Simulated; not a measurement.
# Al$_{8}$N: single-point calculation (part 1 of 3)

The run: single-point calculation of Al$_{8}$N (slab, 9 atoms in the cell). Method and program: DFT, PBEsol, plane waves, PAW, spin-polarised.

The structure derives from a Materials Project entry. Some settings of this run were made unusual or wrong on purpose.

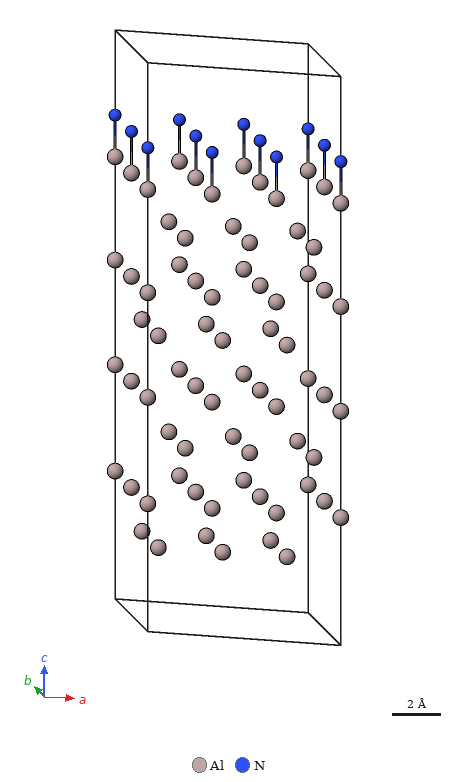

**Figure 1.** The structure as given in the input (ball-and-stick view of the 3 × 2 repeat of the cell, with the vacuum cut short, seen slightly off an axis).

Input file:
```yaml
crystal:
  lattice:
    - [2.8362844918, 0.0, 0.0]
    - [-1.4181422459, 2.4562944222, 0.0]
    - [0.0, 0.0, 35.3137615486]
  atoms:
    - { symbol: Al, position: [0.3333333333, 0.6666666667, 0.2406993655] }
    - { symbol: Al, position: [0.0, 0.0, 0.3066945262] }
    - { symbol: Al, position: [0.6666666667, 0.3333333333, 0.3726896867] }
    - { symbol: Al, position: [0.0, 0.0, 0.4386848473] }
    - { symbol: Al, position: [0.3333333333, 0.6666666667, 0.5035065556] }
    - { symbol: Al, position: [0.0, 0.0, 0.5686194998] }
    - { symbol: Al, position: [0.6666666667, 0.3333333333, 0.6334277237] }
    - { symbol: Al, position: [0.0, 0.0, 0.6967694364] }
    - { symbol: "N", position: [0.0, 0.0, 0.748504039] }
basis:
  ecutwfc: 420
kpoints:
  mp_grid: { grid: [12, 12, 1] }
hamiltonian:
  xc: pbesol
scf:
  occupations: { method: gaussian, width: 0.1 }
  max_iter: 75
output:
  forces: true
  eigenvalues: true
efield:
  axis: 3
  dipole_correction: true
  ramp_width: 0.04
magnetization:
  spin_polarized: true
  initial_magnetization: 40
```

Machine: 1 thread of AMD EPYC (Zen 5), 64 GiB of memory available, shared host.

Launched with:
```bash
dft run input.yaml --threads 1 --pin off --max-ram 2560MiB --backend cpu --events-out ev --progress --plain --runs-dir out
```

The program's output:
```
Engine: dft, x86_64-unknown-linux-gnu
Pseudopotentials: kind: paw
Pseudopotential: Al, paw, valence charge 3, recommended cutoff 420 eV (normal), Al.paw
Pseudopotential: N, paw, valence charge 5, recommended cutoff 420 eV (normal), N.paw
Functional definition: PBEsol
  exchange = pbesol_x
  correlation = pbesol_c
Crystal: 9 atoms, lattice volume = 246.022 Å³
Basis set: ecut = 420 eV, 4871 PW (Γ), exchange–correlation on 40×40×480 points (8 copies of the dense FFT grid, shifted against one another)
Bands: 44, of which v1, the nominal top of the filled ones, is band 15 counted from 1 (14 counted from 0)
Symmetry: 6 space group operations
k-points: 19 of 144 (time reversal used)
Non-local potential: Al, projectors of the file, l = 0: 2, l = 1: 2, l = 2: 1
Non-local potential: N, projectors of the file, l = 0: 2, l = 1: 2, l = 2: 1
PAW form: soft (Blöchl's): semilocal exchange-correlation on the pseudo side does not see the compensation charge
PAW frozen core: Al, regenerated for the run's functional, and the local potential with it (the file was generated under x = pbe(κ = 0.804, μ = 0.2195149727645171), c = pbe(β = 0.06672455060314922))
PAW frozen core: N, regenerated for the run's functional, and the local potential with it (the file was generated under x = pbe(κ = 0.804, μ = 0.2195149727645171), c = pbe(β = 0.06672455060314922))
PAW one-centre angular grid: Al, 110 points (default); XC on 64 Gauss nodes
PAW one-centre angular grid: N, 110 points (default); XC on 64 Gauss nodes
Initial density: superposition of atomic densities (neutral atoms: chi_scale 0, normalization atom)
Starting moments: Σ|m| = 40 μB on 9 of 9 sites
Initial wavefunctions: pseudopotential atomic-orbital guess
Functional: x = pbesol(κ = 0.804, μ = 0.12345679012345678), c = pbesol(β = 0.046)
```

Timing: the run behind this (9 atoms in its input) took 45 s of wall time on one thread of AMD EPYC 9R45 (Zen 5). The machine was shared, and the program was a development build.
